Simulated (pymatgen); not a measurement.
# Na₂Cl in two crystal structures

Na₂Cl is shown here in two structures: trigonal R3̄m with a = 3.935 Å and c = 20.187 Å, and tetragonal P4/mmm with a = 3.556 Å and c = 12.593 Å; both cells were computed by DFT. Both patterns are computed, not measured: kinematic X-ray intensities for Cu Kα radiation (1.5418 Å) from 5° to 70°, with the atoms at rest and neutral spherical atoms. Lines under 1 % of the strongest are left out.

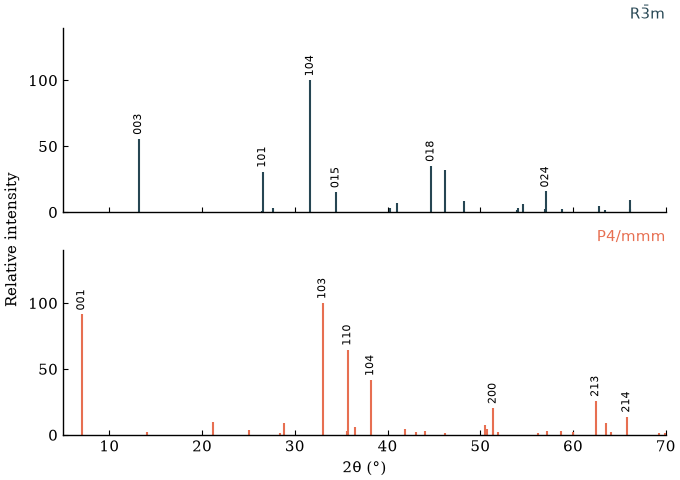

A line at 31.68° (100 %) points to R3̄m: P4/mmm has none within 0.6° of it. A line at 33.01° (100 %) points to P4/mmm: R3̄m has none within 0.6° of it. The R3̄m form takes 30.1 Å³ an atom, the P4/mmm form 26.5 Å³. The simulation doesn't tell which of the two is stable.

Run times and hardware (pymatgen, X-ray powder pattern, Na2Cl): 2 runs, 1.5 s each, on 1 thread of Arm Neoverse V1, shared host.
